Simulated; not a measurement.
Single-point calculation of CH3OS

System: CH3OS, multiplicity 2, SMILES [O]CS.
Method: UKS r2SCAN-D4/def2-TZVPP.

The geometry is a minimum found at another level. The geometry comes from this level: PBE0-D4/def2-TZVP.

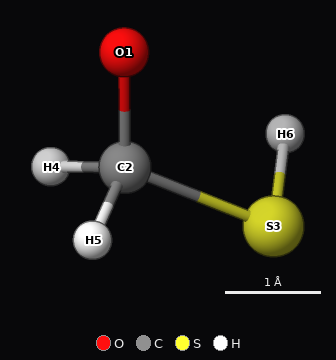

Fig. 1: The structure as given in the input (ball-and-stick view, seen at a tilt; atoms are numbered from 1 in the order of the input). Bond lengths as drawn: C–H 1.10 to 1.11 Å, C–O 1.33 Å, C–S 1.83 Å and H–S 1.34 Å.

### Key numbers

- outcome: converged
- total energy: −13965.4315 eV
- mean-field energy: −13965.4123 eV
- dispersion energy: −0.0192 eV
- ⟨S²⟩: 0.756
- SCF solution under orbital rotations: stable
- hardware: 2 threads of Arm Neoverse V2, 23 GiB of memory available, shared host
- wall time: 12 s (CPU time 23 s)
- peak memory: 0.32 GiB

### Input file
```yaml
crystal:
  periodic: [false, false, false]
  atoms:
    - {symbol: O, position_ang: [0.590299, 0.073484, -1.387271]}
    - {symbol: C, position_ang: [-0.044366, -0.360778, -0.296790]}
    - {symbol: S, position_ang: [-0.760211, 0.871445, 0.845820]}
    - {symbol: H, position_ang: [0.672318, -0.997823, 0.256018]}
    - {symbol: H, position_ang: [-0.864590, -1.047242, -0.567031]}
    - {symbol: H, position_ang: [0.406550, 1.460904, 1.149255]}
basis:
  gaussian: {orbitals: def2-TZVPP}
magnetization: {spin_polarized: true, initial_magnetization: 1}
hamiltonian: {xc: r2scan, dispersion: d4}
```

Command:
```bash
dft run in.yaml --threads 2 --pin off --events-out ev --progress --plain --max-ram 4352MiB
```

### The program's output
```
Functional definition: r2SCAN
  name "r2SCAN"
  cite "Furness, Kaplan, Ning, Perdew & Sun, J. Phys. Chem. Lett. 11, 8208 (2020) doi:10.1021/acs.jpclett.0c02405"
  cite "Furness, Kaplan, Ning, Perdew & Sun, J. Phys. Chem. Lett. 11, 9248 (2020) doi:10.1021/acs.jpclett.0c03077"
  parent r2scan
  parameter k0 = 0.174
  parameter k1 = 0.065
  parameter a1 = 4.9479
  exchange = r2scan_x(k0 = k0, k1 = k1, a1 = a1)
  correlation = r2scan_c
792 factors; their error is unknown
mean field evaluation 1: about -13951.9111 eV, gradient 5.1e1 eV
mean field evaluation 2: about -13710.3021 eV, gradient 1.8e2 eV
mean field evaluation 4: about -13963.7403 eV, gradient 2.0e1 eV
mean field evaluation 8: about -13965.4246 eV, gradient 2.5e-1 eV
mean field evaluation 16: about -13965.4122 eV, gradient 1.9e-2 eV
mean field evaluation 32: about -13965.4123 eV, gradient 2.4e-5 eV
mean field -13965.41227060 eV, -513.2194348481 hartree, gradient 6.3e-6 eV, S^2 0.755789; 4 other end points of the search recorded, 0 dependent functions left out
reference -13965.41228006 eV, -513.2194351957 hartree; 17, 16 occupied and 129, 130 virtual orbitals, 792 factors
Total energy: -13965.43150734 eV, -513.2201417854 hartree
```
